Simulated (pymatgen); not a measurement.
# ZnCrF₆ seen with X-rays and with neutrons

ZnCrF₆ (space group R3̄, No. 148), with a = 4.928 Å and c = 13.377 Å (computed by DFT). Both patterns were computed from this one structure by kinematic theory, for Mo Kα radiation (0.7107 Å) and neutrons of 1.909 Å (nuclear scattering alone). The axis Q = 4π sin θ/λ doesn’t depend on the wavelength, so lines of the same planes stand at the same place.

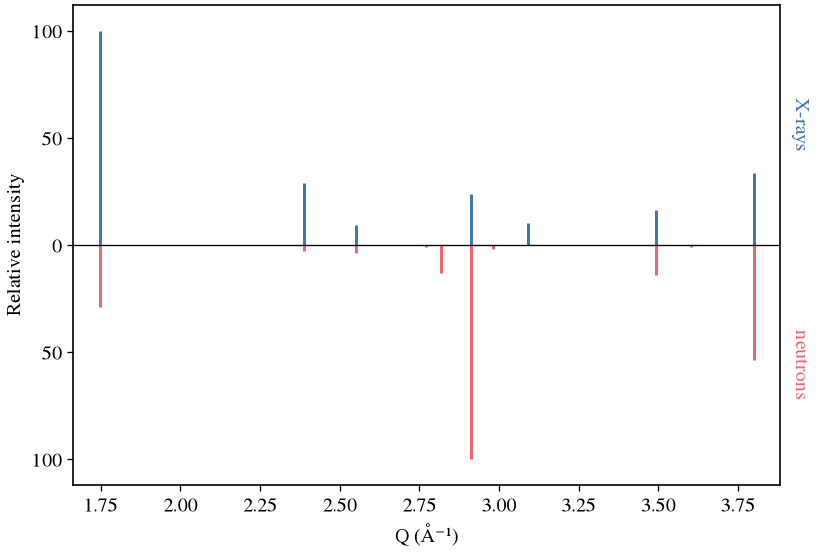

In the range that both cover, (012) (d = 3.598 Å) is the strongest line with X-rays and (113) (d = 2.156 Å) with neutrons. (113) goes from 24 % with X-rays to 100 % with neutrons. (012) goes from 100 % with X-rays to 29 % with neutrons. X-rays scatter from electrons, so Zn with 30 of them outweighs F with 9, and the atoms' scattering falls off towards high Q. Neutrons scatter from nuclei, without such a fall-off, and with scattering lengths that have nothing to do with the number of electrons: 5.7 fm for Zn, 3.6 fm for Cr and 5.7 fm for F. The X-ray pattern was computed with B factors of 0.4 to 0.6 Å², the neutron pattern with the atoms at rest. Both patterns are scaled to their strongest line in the range shown; lines under about 2 % are missing. The run says nothing on whether this crystal structure is the stable one.

What the underlying runs cost (pymatgen, ZnCrF6), all on 1 thread of Arm Neoverse N1, shared host:

| run | wall time |
| --- | --- |
| X-ray powder pattern | 2.3 s |
| neutron powder pattern | 2.3 s |
